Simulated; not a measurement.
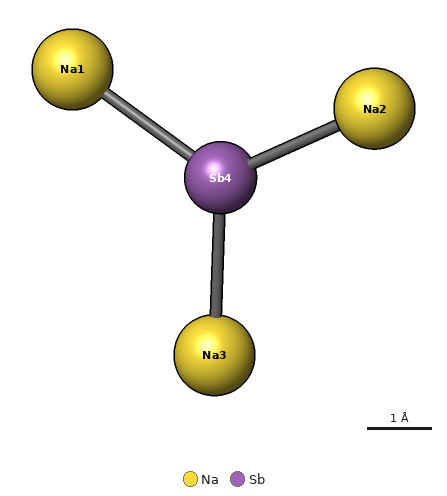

The structure (ball-and-stick view, seen at a tilt; atoms are numbered from 1 in the order of the input). Sticks mark near contacts.

## Single-point calculation, with input and output: Na$_{3}$Sb

- system: Na$_{3}$Sb, multiplicity 3
- method: UKS PBE0-D4/def2-SVP

The geometry comes from this level: r2SCAN-D4/def2-TZVP.

## Input file
```yaml
crystal:
  periodic: [false, false, false]
  atoms:
    - {symbol: Na, position_ang: [2.183042, 0.978750, -1.682468]}
    - {symbol: Na, position_ang: [-1.787423, 1.897182, 1.326720]}
    - {symbol: Na, position_ang: [-0.398262, -2.876022, 0.352302]}
    - {symbol: Sb, position_ang: [0.002643, 0.000079, 0.003446]}
basis:
  gaussian: {orbitals: def2-SVP, initial_orbitals: start.molden}
magnetization: {spin_polarized: true, initial_magnetization: 2}
hamiltonian: {xc: pbe0, dispersion: d4}
output: {orbitals: {seedname: orbitals}}
```

Command:
```bash
dft run in.yaml --threads 4 --pin off --events-out ev --progress --plain --max-ram 3916MiB
```

## Output
```
Functional definition: PBE0
  name "PBE0"
  cite "Adamo & Barone, J. Chem. Phys. 110, 6158 (1999) doi:10.1063/1.478522"
  cite "Perdew, Burke & Ernzerhof, Phys. Rev. Lett. 77, 3865 (1996) doi:10.1103/PhysRevLett.77.3865"
  parent pbe
  parameter a = 0.25
  parameter kappa = 0.804
  parameter beta = 0.06672455060314922
  exchange = (1 - a)*pbe_x(kappa = kappa, mu = beta*pi^2/3) + a*exact_x
  correlation = pbe_c(beta = beta)
739 factors; integrals over basis functions are off by at most 1.8e-4 eV
mean field evaluation 1: about -19773.8955 eV, gradient 1.8e1 eV
mean field evaluation 2: about -19773.9788 eV, gradient 2.0e-1 eV
mean field evaluation 4: about -19774.0064 eV, gradient 5.2e-3 eV
mean field evaluation 8: about -19774.0064 eV, gradient 6.3e-5 eV
mean field evaluation 16: about -19774.0049 eV, gradient 2.3e-1 eV
mean field evaluation 32: about -19773.3890 eV, gradient 1.5e0 eV
mean field -19774.00637666 eV, -726.6813310392 hartree, gradient 2.2e-5 eV, S^2 2.005785; 7 other end points of the search recorded, 0 dependent functions left out
reference -19774.00641373 eV, -726.6813324018 hartree; 29, 27 occupied and 42, 44 virtual orbitals, 739 factors
Total energy: -19774.08419713 eV, -726.6841908890 hartree
```

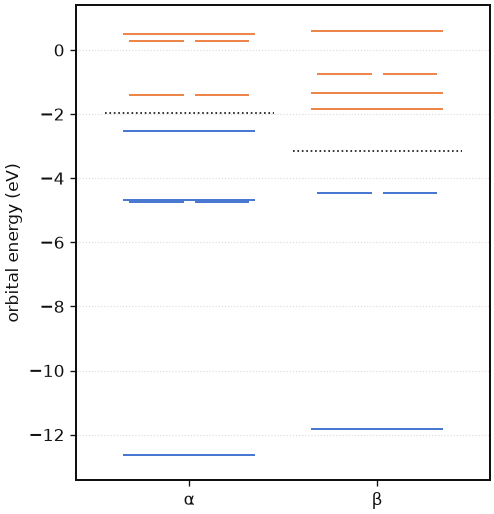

Orbital energies near the frontier for α and β spins; the dotted line parts filled from empty levels, and levels within 0.02 eV of each other stand side by side. α: highest filled −2.53 eV, lowest empty −1.39 eV, 1.14 eV apart; β: highest filled −4.45 eV, lowest empty −1.85 eV, 2.60 eV apart.

## Results in brief

```tsv
quantity	value
outcome	converged
total energy	−19774.0842 eV
mean-field energy	−19774.0064 eV
dispersion energy	−0.0778 eV
⟨S²⟩	2.006
SCF solution under orbital rotations	stable
HOMO (either spin)	−2.53 eV
LUMO (either spin)	−1.85 eV
hardware	4 threads of Arm Neoverse V2, 23 GiB of memory available, shared host
wall time	4.2 s (CPU time 16 s)
peak memory	0.14 GiB
```
